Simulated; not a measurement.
# BaMn2As2: which magnetic order is lowest, part 2 of 2

Does BaMn2As2 prefer parallel or opposed moments?

Plane-wave spin-polarised DFT; first run at PBEsol; each input names its own settings.

So far, largest site moment (μB): step 2 (run 1 (ferro ++)) 3.59; step 3 (antiferromagnetic, start moments [0.0, 3.5, -3.5, 0.0, 0.0] μB …) 3.67.

In doubt: couplings from runs with rigid moments are approximate, which bears on exchange couplings and what follows from them.

## 4. Order 3, typed as antiferro q=(0,1/2,0) +−+− (continued)

Level of this step: PBEsol; plane-wave spin-polarised DFT, collinear, default PAW files, self-consistent single point.

Site moment by atom:

```csv
atom,site moment (μB)
Ba1,0.00
Ba2,0.00
Mn3,3.65
Mn4,-3.65
Mn5,3.65
Mn6,-3.65
As7,-0.01
As8,0.01
As9,-0.01
As10,0.01
```

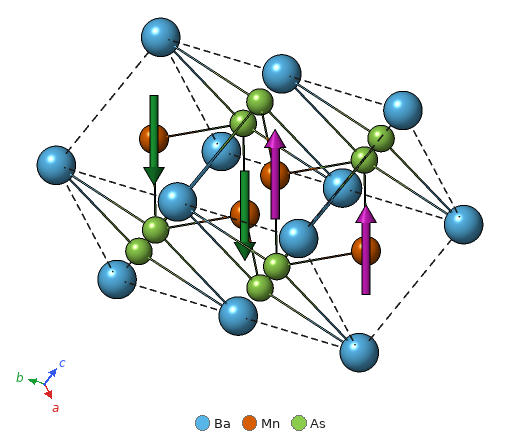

Site moment as arrows, the longest 3.65 μB. Up and down stand for the sign. Arrows give size and sign along the axis of quantisation, drawn up and down the page. The two directions have two colours. Bonds to atoms that aren't drawn are left out. Some periodic images of atoms are drawn too.

The run ends antiferromagnetic, with moments up to 3.65 μB, 73.7 meV an atom below the first run in free energy.

## 5. Order 4, typed as antiferro q=(0,0,1/2) +−+−

The density is converged from the given moments; the state reached depends on that start.

This order needs a doubled cell of 10 atoms.

This run holds the same structure in another cell (b 14.677 → 7.338 Å, c 7.338 → 14.677 Å).

Contents of input.yaml:

```yaml
crystal:
  lattice:
    - [-2.1318397545, 2.1318397545, 6.6904855244]
    - [2.1318397545, -2.1318397545, 6.6904855244]
    - [4.263679509, 4.263679509, -13.3809710488]
  atoms:
    - { symbol: Ba, position: [0.0, 0.0, 0.0] }
    - { symbol: Ba, position: [0.0, 0.0, 0.5] }
    - { symbol: Mn, position: [0.75, 0.25, 0.25], spin: 3.5 }
    - { symbol: Mn, position: [0.75, 0.25, 0.75], spin: -3.5 }
    - { symbol: Mn, position: [0.25, 0.75, 0.25], spin: 3.5 }
    - { symbol: Mn, position: [0.25, 0.75, 0.75], spin: -3.5 }
    - { symbol: As, position: [0.63807672, 0.63807672, 0.0] }
    - { symbol: As, position: [0.63807672, 0.63807672, 0.5] }
    - { symbol: As, position: [0.36192328, 0.36192328, 0.0] }
    - { symbol: As, position: [0.36192328, 0.36192328, 0.5] }
magnetization:
  spin_polarized: true
kpoints:
  mp_grid: { grid: [14, 14, 7] }
hamiltonian:
  xc: pbesol
scf:
  occupations: { method: fermi_dirac, width: 0.1 }
  lower_state_search: "off"
checkpoint:
  write: ground.run
  compress: false
  write_wavefunctions: false
  write_every: 100000
```

Launch:

```sh
> dft run input.yaml --threads 4 --pin off --max-ram 8192MiB --backend cpu --events-out ev --progress --plain --runs-dir out
```

Numbers of over 12 decimals in the logs are rounded to 6 here.

Output:

```text
[...]
Crystal: 10 atoms, lattice volume = 243.252 Å³
Basis set: ecut = 420 eV, 4769 PW (Γ)
Bands: 93, of which v1, the nominal top of the filled ones, is band 70 counted from 1 (69 counted from 0)
Symmetry: 8 space group operations
[...]
k-points: 228 of 1372
[...]
Starting moments: Σ|m| = 14 μB on 4 of 10 sites
[...]
Free energy (F): -46457.164449 eV
[...]
Internal energy: -46457.082447 eV  (E = F + TS)
E sigma→0 (E₀):  -46457.123448 eV
Entropy (-TS):   -0.082002 eV (-8.200 meV/atom)
Fermi energy:    10.134826 eV
[...]
[key lines of the parts left out:]
SCF converged after 13 iterations
Magnetization: 0.0000 μB (70.0000 up, 70.0000 down)
```

Wall time 2.3 min (4 threads of Arm Neoverse V1, shared host); peak memory 5 GiB.

The run ends antiferromagnetic, with moments up to 3.67 μB, 89.0 meV an atom below the first run in free energy.

## 6. Energies of the orders

Lowest of the starts tried; no proof of the ground state. Ranking, by row:

```
               typed order        final state  order kept  energy over the lowest (meV an atom)  energy (meV a magnetic atom)  largest moment (μB)  net moment (μB a cell)  atoms
              antiferro +-  antiferromagnetic         yes                                     0                             0                3.671                       0      5
antiferro q=(0,0,1/2) +-+-  antiferromagnetic         yes                                 50.08                         125.2                3.672                       0     10
antiferro q=(0,1/2,0) +-+-  antiferromagnetic         yes                                 65.32                         163.3                3.649                       0     10
                  ferro ++      ferromagnetic         yes                                   139                         347.6                3.588                   7.748      5
```

## 7. Do the couplings give these energies?

Couplings from a run on the lowest state (rigid moments), the nearest shells, then any above a tenth of the largest J:

| pair | distance (Å) | mean J (meV) | range within the shell (meV) |
| --- | --- | --- | --- |
| Mn–Mn | 3.01 | -46.9 | 0 |
| Mn–Mn | 4.26 | -14.7 | 0 |
| Mn–Mn | 6.03 | 1.10 | 0 |
| Mn–Mn | 6.69 | -3.96 | 0 |
| Mn–Mn | 6.74 | 0.847 | 0 |
| Mn–Mn | 7.34 | 0.0378 | 0 |
| Mn–Mn | 7.93 | -0.215 | 1.1 |
| Mn–Mn | 8.53 | 0.399 | 0 |

With E = −Σ J e·e over ordered pairs, summed pair by pair out to 11.25 Å, the orders cost (meV a magnetic atom):

| typed order | self-consistent | from the couplings |
| --- | --- | --- |
| antiferro +- | 0.0 | 0.0 |
| antiferro q=(0,0,1/2) +-+- | 125.2 | 75.3 |
| antiferro q=(0,1/2,0) +-+- | 163.3 | 142.9 |
| ferro ++ | 347.6 | 375.4 |

## 8. Summary of results

| Property | Result |
| --- | --- |
| lowest state found | antiferromagnetic (typed antiferro +−) |
| largest site moment in that state | 3.67 μB |
| net moment a cell in that state | 0 μB |
| next state | antiferromagnetic, 125 meV a magnetic atom higher |

Of the runs that finished, the antiferromagnetic state from the start «antiferro +−» lies lowest, with moments up to 3.67 μB, 125 meV a magnetic atom below the next, another antiferromagnetic state. The moments on Mn change by no more than 3 % between the orders, so they keep their size. The couplings rank the orders as the self-consistent runs do; the largest miss is 49.9 meV, on an order at 125 meV.

Caveats: Only free energies at a smearing of 0.1 eV are compared; with states at the Fermi level the differences shift at zero width. Only 4 distinct collinear end states were compared; further patterns, canted and longer-period orders are not in the ranking. Computed site moments are spin alone, inside a sphere; measured ones hold the orbital part as well. The cell is a computed entry of a database, at its computed volume; whether it is the phase that this substance takes at low temperature was not checked, so the results belong to this structure alone. The program's own search for lower states was off in the run that this rests on.

Calculation against experiment:

```
        quantity  measured         PBEsol
moment (Mn) (μB)      3.88  3.67 (-5.4 %)
```

Measured values from arxiv:1110.4969 (2011).

**Verdict.** The moment is off by -5.4 %. No cell relaxation is part of this session.

[Logs and program files are shortened in this print: banners, set-up blocks, solver, clock and traceback lines can be left out without a mark of their own.]

[Logs are printed without paths, hosts, clocks, repeated set-up lines and the standing remarks that a program may print on its own settings, such as how far it seeks lower states.]

[Hosts, paths, dates, database ids (printed as entryN), source tags and the programs' standing remarks are cut or masked in the printed files.]

[Where a cell is said to come from a database of computed structures, the database is the Materials Project.]
